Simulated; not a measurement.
## Single-point calculation of Sn₂O₃ (part 1 of 2)

The run: single-point calculation of Sn₂O₃ (slab, 5 atoms in the cell). Method and program: DFT PBE+D3(BJ), scalar-relativistic, plane waves, PAW, PAW set soft_1, spin-polarised.

The structure derives from a Materials Project entry. Figures and captions count atoms from 1; the log counts them from 0 in places.

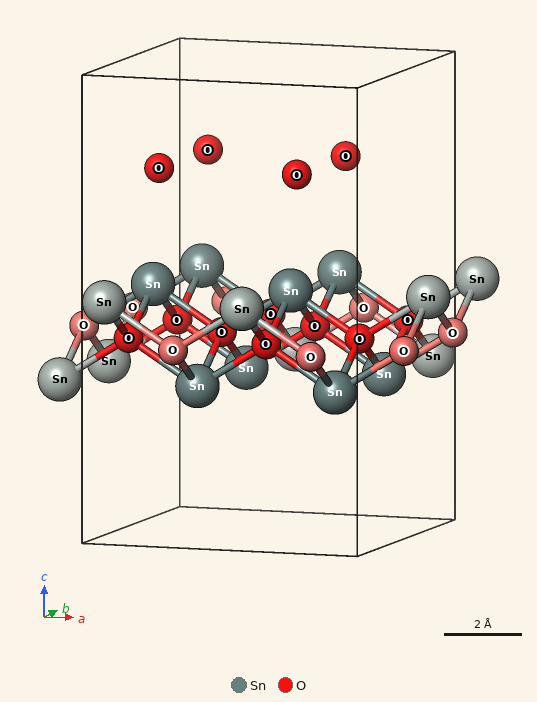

Figure 1. The structure (ball-and-stick view of the 2 × 2 repeat of the cell, with the vacuum cut short, seen slightly off an axis; neighbours outside the cell are drawn fainter).

### Input file
```yaml
crystal:
  lattice:
    - [3.8201631401, 0.0, 0.0]
    - [0.0, 3.8201631401, 0.0]
    - [0.0, 0.0, 19.3630412483]
  atoms:
    - { symbol: Sn, position: [0.75, 0.25, 0.2065791189] }
    - { symbol: O, position: [0.25, 0.25, 0.2675984913] }
    - { symbol: O, position: [0.75, 0.75, 0.2675984913] }
    - { symbol: Sn, position: [0.25, 0.75, 0.3286178636] }
    - { symbol: O, position: [0.25, 0.875, 0.4835522028], spin: 2.0 }
basis:
  ecutwfc: 420
kpoints:
  mp_grid: { grid: [7, 7, 1] }
hamiltonian:
  xc: pbe
  pseudopotentials: { kind: paw, paw: { folder: soft_1 } }
  dispersion: d3bj
scf:
  occupations: { method: gaussian, width: 0.05 }
output:
  forces: true
  eigenvalues: true
  populations: true
  write_density: true
  write_potential: true
  elf: true
  volumetric_format: npy
magnetization:
  spin_polarized: true
efield:
  axis: 3
  dipole_correction: true
  ramp_width: 0.04
```

Hardware: 1 thread of Intel Xeon (Sapphire Rapids), 32 GiB of memory available, shared host.

Launch command:
```bash
dft run input.yaml --threads 1 --pin off --max-ram 3072MiB --backend cpu --events-out ev --progress --plain --runs-dir out
```

### Output
```
Engine: dft, x86_64-unknown-linux-gnu
Pseudopotentials: kind: paw
Pseudopotential: Sn, paw, valence charge 14, recommended cutoff 420 eV (normal), [file]
Pseudopotential: O, paw, valence charge 6, recommended cutoff 420 eV (normal), [file]
Functional definition: PBE
  parameter kappa = 0.804
  parameter beta = 0.06672455060314922
  exchange = pbe_x(kappa = kappa, mu = beta*pi^2/3)
  correlation = pbe_c(beta = beta)
Crystal: 5 atoms, lattice volume = 282.577 Å³
Basis set: ecut = 420 eV, 5545 PW (Γ), exchange–correlation on 54×54×270 points (8 copies of the dense FFT grid, shifted against one another)
Bands: 29, of which v1, the nominal top of the filled ones, is band 23 counted from 1 (22 counted from 0)
Symmetry: 2 space group operations
k-points: 16 of 49 (time reversal used)
Non-local potential: Sn, projectors of the file, l = 0: 2, l = 1: 2, l = 2: 2, l = 3: 1
Non-local potential: O, projectors of the file, l = 0: 2, l = 1: 2, l = 2: 1
PAW form: soft (Blöchl's): semilocal exchange-correlation on the pseudo side does not see the compensation charge
PAW one-centre angular grid: Sn, 590 points (default); XC on 64 Gauss nodes
PAW one-centre angular grid: O, 110 points (default); XC on 64 Gauss nodes
Initial density: superposition of atomic densities (neutral atoms: chi_scale 0, normalization atom)
Starting moments: Σ|m| = 2 μB on 1 of 5 sites
Initial wavefunctions: pseudopotential atomic-orbital guess
Functional: x = pbe(κ = 0.804, μ = 0.2195149727645171), c = pbe(β = 0.06672455060314922)
SCF iter   1: F=—  HF=-13750.249184 eV  |F-HF|=—  |Δ(HF+E_count)|=         —  Δρ=3.87e-2 (↑3.40e-2 ↓3.87e-2)  dr2=1.86e1  dr2_m=2.97e-1  M=1.525 μB ∫|m|=1.581 μB  β_m=0.30  ethr=3.10e-3  p=0.000 e·Å  D=4.70e-7 V/Å  ΔV_dip=-0.00 eV  dr2_dipole=1.69e0  V_vac-E_F(+/−)=7.46/7.46 eV  ⟨swp⟩=7.1  Hψ=4243  notcnv=0
efield: sawtooth ramp at fractional position 0.8251 (placed from the atoms, in the widest stretch of the axis that holds none; the zero of the levels goes with the place), width 0.0400; the density the first Hamiltonian is built on has a dipole p = 0.000 e·Å; the dipole correction subtracts the counter field D = 4.70e-7 V/Å, which shifts the + side's vacuum level by -0.00 eV against the − side's; the planar-averaged density in the ramp window peaks in size at 2.0e-6 e/Å³
preconditioner: auto → LDOS  [metal: Δε(μ)=0.003 eV  Ē_g=16.942 eV  σ=0.050 eV  W_gap=0.04  n_scr=40 (ndim 8)  ℏωp=15.0 eV  f_vac=0.603  D(μ)=6.79/eV (n_scr^D=40)]
spin=Collinear: LDOS preconditioning applied to the charge; magnetization (m = ρ↑ − ρ↓) channel mixes plain (no charge-response kernel on spin).
SCF iter   2: F=—  HF=-13748.818593 eV  |F-HF|=—  |Δ(HF+E_count)|=    1.43e0  Δρ=3.32e-2 (↑2.41e-2 ↓3.32e-2)  dr2=1.54e1  dr2_m=2.47e-1  M=1.225 μB ∫|m|=1.338 μB  β_m=0.30  ethr=3.10e-3  p=-0.038 e·Å  D=-2.46e-2 V/Å  ΔV_dip=0.48 eV  dr2_dipole=2.50e0  V_vac-E_F(+/−)=7.63/7.16 eV  ⟨swp⟩=3.4  Hψ=1987  notcnv=0  defer=36  κ⁻¹=1.0e0(r=1)
SCF iter   3: F=—  HF=-13748.094857 eV  |F-HF|=—  |Δ(HF+E_count)|=   7.24e-1  Δρ=3.44e-2 (↑1.91e-2 ↓3.44e-2)  dr2=1.73e1  dr2_m=3.02e-1  M=0.765 μB ∫|m|=1.072 μB  β_m=0.30  ethr=3.10e-3  p=-0.073 e·Å  D=-4.68e-2 V/Å  ΔV_dip=0.91 eV  dr2_dipole=3.94e0  V_vac-E_F(+/−)=7.79/6.88 eV  ⟨swp⟩=2.1  Hψ=1308  notcnv=0  defer=36  κ⁻¹=4.9e-2(r=2)
SCF iter   4: F=—  HF=-13748.455241 eV  |F-HF|=—  |Δ(HF+E_count)|=   3.60e-1  Δρ=4.60e-2 (↑1.97e-2 ↓4.60e-2)  dr2=3.22e1  dr2_m=6.80e-1  M=0.000 μB ∫|m|=0.890 μB  β_m=0.30  ethr=3.10e-3  p=-0.064 e·Å  D=-4.12e-2 V/Å  ΔV_dip=0.80 eV  dr2_dipole=8.88e0  V_vac-E_F(+/−)=7.81/7.01 eV  ⟨swp⟩=3.8  Hψ=2089  notcnv=0  defer=36  κ⁻¹=7.8e-3(r=3)
SCF iter   5: F=—  HF=-13745.759420 eV  |F-HF|=—  |Δ(HF+E_count)|=    2.70e0  Δρ=2.27e-2 (↑2.27e-2 ↓2.02e-2)  dr2=9.60e-1  dr2_m=6.25e-1  M=2.000 μB ∫|m|=2.016 μB  β_m=1.00  ethr=3.10e-3  p=-0.284 e·Å  D=-1.82e-1 V/Å  ΔV_dip=3.52 eV  dr2_dipole=4.57e-3  V_vac-E_F(+/−)=8.32/4.80 eV  ⟨swp⟩=5.2  Hψ=2362  notcnv=0  defer=37  κ⁻¹=3.9e-4(r=4)
SCF iter   6: F=—  HF=-13746.003455 eV  |F-HF|=—  |Δ(HF+E_count)|=   2.44e-1  Δρ=8.23e-3 (↑7.05e-3 ↓8.23e-3)  dr2=2.61e-1  dr2_m=2.38e-2  M=2.000 μB ∫|m|=2.036 μB  β_m=1.00  ethr=2.09e-3  p=-0.316 e·Å  D=-2.02e-1 V/Å  ΔV_dip=3.91 eV  dr2_dipole=3.81e-2  V_vac-E_F(+/−)=7.75/3.84 eV  ⟨swp⟩=2.5  Hψ=1717  notcnv=0  defer=45  κ⁻¹=3.3e-4(r=5)
SCF iter   7: F=—  HF=-13746.125807 eV  |F-HF|=—  |Δ(HF+E_count)|=   1.22e-1  Δρ=2.64e-3 (↑2.12e-3 ↓2.64e-3)  dr2=4.58e-2  dr2_m=8.99e-4  M=2.000 μB ∫|m|=2.038 μB  β_m=1.20  ethr=5.67e-4  p=-0.265 e·Å  D=-1.70e-1 V/Å  ΔV_dip=3.29 eV  dr2_dipole=4.94e-3  V_vac-E_F(+/−)=7.62/4.33 eV  ⟨swp⟩=3.8  Hψ=1372  notcnv=0  defer=45
Mixer restart at iter 7: flushing history
spin-set hold released at iteration 7 (site moments contracting): the magnetisation degrees of freedom join the quasi-Newton model from the next iteration; the mixer history was flushed
SCF iter   8: F=—  HF=-13746.162470 eV  |F-HF|=—  |Δ(HF+E_count)|=   3.67e-2  Δρ=3.26e-3 (↑1.61e-3 ↓3.26e-3)  dr2=2.97e-2  dr2_m=3.34e-3  M=2.000 μB ∫|m|=2.040 μB  β_m=0.42  ethr=9.96e-5  p=-0.243 e·Å  D=-1.55e-1 V/Å  ΔV_dip=3.01 eV  dr2_dipole=2.24e-3  V_vac-E_F(+/−)=7.59/4.58 eV  ⟨swp⟩=2.5  Hψ=1521  notcnv=0  defer=45
density mixer auto → msr1: a metal under ldos (density of states about μ 0.69 of a free-electron gas's, 40 screened modes)
SCF iter   9: F=—  HF=-13746.190122 eV  |F-HF|=—  |Δ(HF+E_count)|=   2.77e-2  Δρ=2.67e-3 (↑9.31e-4 ↓2.67e-3)  dr2=1.70e-2  dr2_m=2.87e-3  M=2.000 μB ∫|m|=2.042 μB  β_m=0.39  ethr=6.45e-5  p=-0.261 e·Å  D=-1.67e-1 V/Å  ΔV_dip=3.24 eV  dr2_dipole=2.07e-3  V_vac-E_F(+/−)=7.57/4.33 eV  ⟨swp⟩=2.5  Hψ=1338  notcnv=0  defer=48
SCF iter  10: F=—  HF=-13746.211852 eV  |F-HF|=—  |Δ(HF+E_count)|=   2.17e-2  Δρ=3.97e-3 (↑5.64e-4 ↓3.97e-3)  dr2=2.49e-2  dr2_m=9.51e-3  M=2.000 μB ∫|m|=2.044 μB  β_m=0.74  ethr=3.70e-5  p=-0.236 e·Å  D=-1.51e-1 V/Å  ΔV_dip=2.93 eV  dr2_dipole=1.95e-3  V_vac-E_F(+/−)=7.52/4.59 eV  ⟨swp⟩=2.6  Hψ=1591  notcnv=0  defer=47
SCF iter  11: F=—  HF=-13746.233009 eV  |F-HF|=—  |Δ(HF+E_count)|=   2.12e-2  Δρ=6.37e-3 (↑9.93e-4 ↓6.37e-3)  dr2=5.40e-2  dr2_m=2.79e-2  M=2.000 μB ∫|m|=2.047 μB  β_m=0.59  ethr=3.70e-5  p=-0.247 e·Å  D=-1.58e-1 V/Å  ΔV_dip=3.06 eV  dr2_dipole=1.99e-4  V_vac-E_F(+/−)=7.45/4.39 eV  ⟨swp⟩=2.5  Hψ=1443  notcnv=0  defer=47
SCF iter  12: F=—  HF=-13746.212289 eV  |F-HF|=—  |Δ(HF+E_count)|=   2.07e-2  Δρ=3.32e-3 (↑5.46e-4 ↓3.32e-3)  dr2=1.15e-2  dr2_m=8.49e-3  M=2.000 μB ∫|m|=2.047 μB  β_m=0.96  ethr=3.70e-5  p=-0.246 e·Å  D=-1.58e-1 V/Å  ΔV_dip=3.05 eV  dr2_dipole=5.17e-6  V_vac-E_F(+/−)=7.47/4.42 eV  ⟨swp⟩=2.0  Hψ=1508  notcnv=0  defer=47
SCF iter  13: F=-13746.235989 eV  HF=-13746.227040 eV  |F-HF|=8.95e-3  |Δ(HF+E_count)|=   1.48e-2  Δρ=5.07e-3 (↑6.74e-4 ↓5.07e-3)  dr2=2.24e-2  dr2_m=1.97e-2  M=2.000 μB ∫|m|=2.047 μB  β_m=0.67  ethr=2.49e-5  p=-0.236 e·Å  D=-1.51e-1 V/Å  ΔV_dip=2.92 eV  dr2_dipole=6.47e-4  V_vac-E_F(+/−)=7.40/4.48 eV  ⟨swp⟩=2.5  Hψ=1515  notcnv=0  defer=47
SCF iter  14: F=-13746.211552 eV  HF=-13746.211876 eV  |F-HF|=3.24e-4  |Δ(HF+E_count)|=   1.52e-2  Δρ=2.84e-3 (↑6.28e-4 ↓2.84e-3)  dr2=1.01e-2  dr2_m=5.89e-3  M=2.000 μB ∫|m|=2.046 μB  β_m=0.67  ethr=2.49e-5  p=-0.245 e·Å  D=-1.57e-1 V/Å  ΔV_dip=3.03 eV  dr2_dipole=9.59e-7  V_vac-E_F(+/−)=7.45/4.42 eV  ⟨swp⟩=2.5  Hψ=1565  notcnv=0  defer=47  recentre
SCF iter  15: F=-13746.225661 eV  HF=-13746.258091 eV  |F-HF|=3.24e-2  |Δ(HF+E_count)|=   4.62e-2  Δρ=5.53e-3 (↑8.04e-4 ↓5.53e-3)  dr2=5.62e-2  dr2_m=2.42e-2  M=2.000 μB ∫|m|=2.051 μB  β_m=0.26  ethr=2.19e-5  p=-0.269 e·Å  D=-1.72e-1 V/Å  ΔV_dip=3.33 eV  dr2_dipole=1.63e-2  V_vac-E_F(+/−)=7.29/3.96 eV  ⟨swp⟩=3.3  Hψ=1840  notcnv=0  defer=47
SCF iter  16: F=-13746.260284 eV  HF=-13746.272436 eV  |F-HF|=1.22e-2  |Δ(HF+E_count)|=   1.43e-2  Δρ=1.75e-3 (↑8.57e-4 ↓1.75e-3)  dr2=1.23e-2  dr2_m=3.61e-3  M=2.000 μB ∫|m|=2.051 μB  β_m=0.42  ethr=2.19e-5  p=-0.248 e·Å  D=-1.59e-1 V/Å  ΔV_dip=3.07 eV  dr2_dipole=4.45e-3  V_vac-E_F(+/−)=7.17/4.10 eV  ⟨swp⟩=2.6  Hψ=1684  notcnv=0  defer=50
SCF iter  17: F=-13746.273486 eV  HF=-13746.272565 eV  |F-HF|=9.21e-4  |Δ(HF+E_count)|=   1.29e-4  Δρ=9.70e-4 (↑4.63e-4 ↓9.70e-4)  dr2=4.96e-4  dr2_m=1.26e-3  M=2.000 μB ∫|m|=2.051 μB  β_m=0.50  ethr=2.19e-5  p=-0.234 e·Å  D=-1.50e-1 V/Å  ΔV_dip=2.90 eV  dr2_dipole=2.23e-5  V_vac-E_F(+/−)=7.18/4.28 eV  ⟨swp⟩=2.5  Hψ=1223  notcnv=0  defer=50
SCF iter  18: F=-13746.273685 eV  HF=-13746.273679 eV  |F-HF|=6.27e-6  |Δ(HF+E_count)|=   1.11e-3  Δρ=8.10e-4 (↑1.96e-4 ↓8.10e-4)  dr2=8.54e-4  dr2_m=2.68e-4  M=2.000 μB ∫|m|=2.050 μB  β_m=0.61  ethr=1.08e-6  p=-0.231 e·Å  D=-1.48e-1 V/Å  ΔV_dip=2.86 eV  dr2_dipole=8.28e-8  V_vac-E_F(+/−)=7.13/4.27 eV  ⟨swp⟩=2.6  Hψ=1509  notcnv=0  defer=48
SCF iter  19: F=-13746.273814 eV  HF=-13746.273814 eV  |F-HF|=1.65e-7  |Δ(HF+E_count)|=   1.35e-4  Δρ=7.22e-5 (↑7.22e-5 ↓4.93e-5)  dr2=1.01e-5  dr2_m=6.77e-6  M=2.000 μB ∫|m|=2.050 μB  β_m=0.73  ethr=1.08e-6  p=-0.231 e·Å  D=-1.48e-1 V/Å  ΔV_dip=2.87 eV  dr2_dipole=5.24e-7  V_vac-E_F(+/−)=7.15/4.28 eV  ⟨swp⟩=2.2  Hψ=1375  notcnv=0  defer=48
SCF iter  20: F=-13746.273794 eV  HF=-13746.273767 eV  |F-HF|=2.64e-5  |Δ(HF+E_count)|=   4.68e-5  Δρ=3.56e-4 (↑3.23e-5 ↓3.56e-4)  dr2=1.33e-4  dr2_m=7.11e-5  M=2.000 μB ∫|m|=2.050 μB  β_m=0.73  ethr=2.20e-8  p=-0.231 e·Å  D=-1.48e-1 V/Å  ΔV_dip=2.86 eV  dr2_dipole=7.63e-9  V_vac-E_F(+/−)=7.14/4.28 eV  ⟨swp⟩=3.0  Hψ=1890  notcnv=0  defer=48
SCF iter  21: F=-13746.273818 eV  HF=-13746.273815 eV  |F-HF|=3.35e-6  |Δ(HF+E_count)|=   4.76e-5  Δρ=1.12e-4 (↑1.13e-5 ↓1.12e-4)  dr2=1.29e-5  dr2_m=6.94e-6  M=2.000 μB ∫|m|=2.050 μB  β_m=0.86  ethr=2.20e-8  p=-0.231 e·Å  D=-1.48e-1 V/Å  ΔV_dip=2.87 eV  dr2_dipole=1.01e-9  V_vac-E_F(+/−)=7.15/4.28 eV  ⟨swp⟩=2.5  Hψ=1320  notcnv=0  defer=48
SCF iter  22: F=-13746.273820 eV  HF=-13746.273820 eV  |F-HF|=4.97e-10  |Δ(HF+E_count)|=   5.45e-6  Δρ=2.72e-6 (↑2.45e-6 ↓2.72e-6)  dr2=3.50e-8  dr2_m=7.67e-9  M=2.000 μB ∫|m|=2.050 μB  ethr=2.17e-10  p=-0.231 e·Å  D=-1.48e-1 V/Å  ΔV_dip=2.87 eV  dr2_dipole=1.80e-9  V_vac-E_F(+/−)=7.15/4.28 eV  ⟨swp⟩=19.7  Hψ=8819  notcnv=0
SCF 1 converged in 22 iterations: F = -13746.273820 eV  dr2 = 3.50e-8
  greatest PAW one-centre occupation: 0.994 electrons in one spin orbital (limit 2), on the Sn atom at site 3 (counted from 0), in its partial waves of l = 2
```

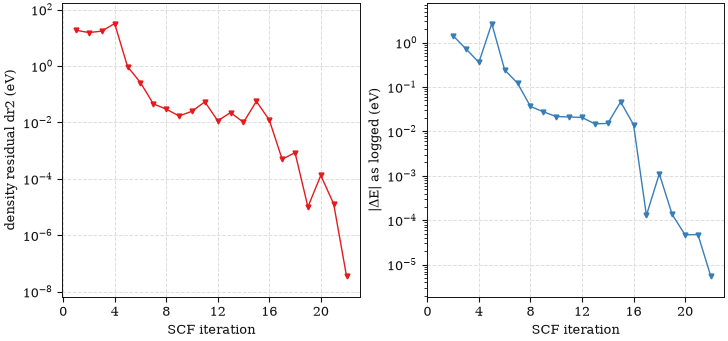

Figure 2. Convergence of the self-consistent field: density residual dr2 and size of the energy change against the SCF iteration. The residual falls unevenly and jumps up by a factor of two or more 3 times on the way down.

Timing: the PBE+D3(BJ) single point behind this (5 atoms in its input) took 39 s of wall time on one thread of Intel Xeon Platinum 8488C (Sapphire Rapids). The machine was shared with other jobs. The program was a development build.
